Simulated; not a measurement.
# BGeN (singlet): inputs that go wrong

3 inputs are run for BGeN (singlet) as typed; the log has to tell whether the result can be used and what must change.

The runs use an electronic-structure code, Gaussian basis; the settings change from run to run.

29 further runs of the same task are left out: 8 for a known fault of the program, 9 that didn't finish, 12 set aside as unsound or not needed. Runs told in other sessions of the task aren't counted.

**1. What is computed**

The geometry is a PBE0/def2-TZVP stationary point (not a proven minimum) of the parent state, kept for this charge and spin. No spin-orbit coupling is included. The filled d shell of Ge may be among the frozen orbitals whatever the setting's name suggests.

3 atoms, charge 0, spin multiplicity 1.

Atoms are counted from 1 here; the program's logs count them from 0.

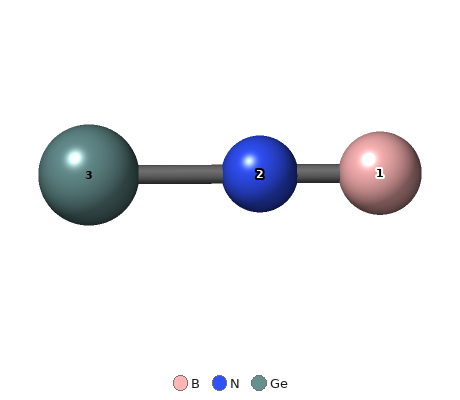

The geometry (boron pink, nitrogen blue, germanium teal); atoms are numbered from 1 in the order of the file.

**2. Attempt 1**

File in.yaml:

```yaml
crystal:
  periodic: [false, false, false]
  atoms:
    - {symbol: B, position_ang: [0.000000, 0.000000, -1.444600]}
    - {symbol: N, position_ang: [0.000000, 0.000000, -0.177700]}
    - {symbol: Ge, position_ang: [0.000000, 0.000000, 1.622300]}
basis:
  gaussian: {orbitals: STO-3G}
correlation: {method: sc_nevpt2, electrons: outside_noble_gas, active_space: {window: {electrons: 2, orbitals: 2}, places: [1, 2]}}
```

Launch:

```
> dft run in.yaml --threads 1 --pin off --events-out ev --progress --plain --max-ram 2393MiB
```

Output:

```text
Error: invalid value for `correlation.active_space`: name one of window, places and ras
```

Wall time 0.03 s (1 thread of Arm Neoverse N1, shared host).

What is wrong: The run was refused. The active space is defined twice. Cure: keep one definition.

**3. Attempt 2**

File in.yaml:

```yaml
crystal:
  periodic: [false, false, false]
  atoms:
    - {symbol: B, position_ang: [0.000000, 0.000000, -1.444600]}
    - {symbol: N, position_ang: [0.000000, 0.000000, -0.177700]}
    - {symbol: Ge, position_ang: [0.000000, 0.000000, 1.622300]}
basis:
  gaussian: {orbitals: cc-pVDZ, point_charges: [{charge: -0.50, position_ang: [4.582, 0.568, -0.644]}]}
correlation: {method: fic_mrcisd_q, electrons: outside_noble_gas, active_space: {window: {electrons: 2, orbitals: 2}, states: [{multiplicity: 1, weights: [1, 1]}], root: 2}}
scf: {lower_state_search: light}
```

Launched as before.

Output:

```text
Error: the active space averages no state 2, counted from zero
```

Wall time 0.03 s (1 thread of Arm Neoverse N1, shared host).

What is wrong: The run was refused. The root asked for lies beyond the states averaged. Fix: average more states or name a lower root.

**4. Attempt 3**

File in.yaml:

```yaml
crystal:
  periodic: [false, false, false]
  atoms:
    - {symbol: B, position_ang: [0.000000, 0.000000, -1.444600]}
    - {symbol: N, position_ang: [0.000000, 0.000000, -0.177700]}
    - {symbol: Ge, position_ang: [0.000000, 0.000000, 1.622300]}
basis:
  gaussian: {orbitals: cc-pVDZ}
correlation: {method: fic_mrcisd_q, electrons: outside_noble_gas, active_space: {window: {electrons: 2, orbitals: 2}, states: [{multiplicity: 2, weights: [1, 1, 1, 1, 1, 1, 1, 1, 1, 1, 1, 1, 1, 1, 1, 1, 1, 1, 1, 1, 1, 1, 1, 1, 1, 1, 1, 1, 1, 1]}]}}
```

The command is unchanged.

Output:

```text
Functional definition: HF
  name "HF"
  cite "Fock, Z. Phys. 61, 126 (1930) doi:10.1007/BF01340294"
  parent pbe
  exchange = exact_x
  correlation = 0
1042 factors; integrals over basis functions are off by at most 2.6e-7 eV
mean field evaluation 1: about -58618.7512 eV, gradient 4.3e1 eV
mean field evaluation 2: about -58618.9016 eV, gradient 4.3e1 eV
mean field evaluation 4: about -58623.8249 eV, gradient 3.7e0 eV
mean field evaluation 8: about -58623.9091 eV, gradient 2.1e-1 eV
mean field evaluation 16: about -58623.9093 eV, gradient 1.5e-6 eV
mean field -58623.90929905 eV, -2154.3889300273 hartree, gradient 1.5e-6 eV, S^2 0.000000; 0 other end points of the search recorded, 0 dependent functions left out
reference -58623.90929905 eV, -2154.3889300273 hartree; 22, 22 occupied and 33, 33 virtual orbitals, 1042 factors
Error: 2 electrons in 2 orbitals have no state of multiplicity 2
```

Run time: 2.2 s. Hardware: 1 thread of Arm Neoverse N1, shared host.

What is wrong: The run stopped with an error. The list of states asked for (weights, spin or count) can't be met. Fix: mend what the message names.

**5. How the runs ended**

```csv
attempt,level,ended,cause,time
1,"NEVPT2(2,2)/STO-3G",refused,the active space is defined twice,0.03 s
2,"MRCISD+Q(2,2)/cc-pVDZ",refused,the root asked for lies beyond the states averaged,0.03 s
3,"MRCISD+Q(2,2)/cc-pVDZ",stopped by an error,"the list of states asked for (weights, spin or count) can't be met",2.2 s
```

2 refused, 1 stopped by an error.
